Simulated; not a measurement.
# RbCl: phonon dispersion

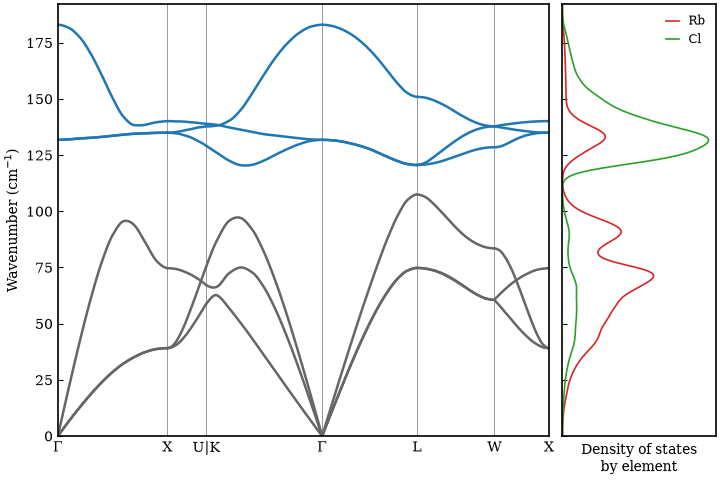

RbCl in the cubic space group Fm3̄m, a = 6.377 Å. The plot shows phonons computed with LDA from displaced atoms in supercells that cover a 6 × 6 × 6 mesh of wavevectors (a plane-wave cutoff of 420 eV and 6 × 6 × 6 k-points for the unit cell), at the computed lattice constants. Acoustic and optical branches have colours of their own. The density of states is smoothed a little.

Between 108 and 120 cm⁻¹ there are no modes; this gap parts the acoustic from the optical branches on these lines. Half of the modes lie below 108 cm⁻¹, and the density of states is highest near 132 cm⁻¹. The slopes of the acoustic branches next to Γ give speeds of sound towards X of 1.3 km/s for the two transverse waves and 4.1 km/s for the longitudinal one. Along Γ–X, for example, the two lowest branches coincide: they are the transverse acoustic pair, which reaches 39.1 cm⁻¹ at X. The zero-point energy comes to 18.8 meV per atom. Close to Γ the long-range electric field of the longitudinal optical vibrations matters: towards X the highest mode starts at 183 cm⁻¹, while without that field no zone-centre mode would lie above 132 cm⁻¹.

Run time: 13 min on 16 threads of Arm Neoverse V2, shared host (finite-displacement phonons and thermal conductivity, LDA, RbCl, 2 atoms in the unit cell, k-mesh 6×6×6, cutoff 420 eV, q-mesh 6×6×6, third-order supercell 3×3×3, dense mesh 17×17×17).
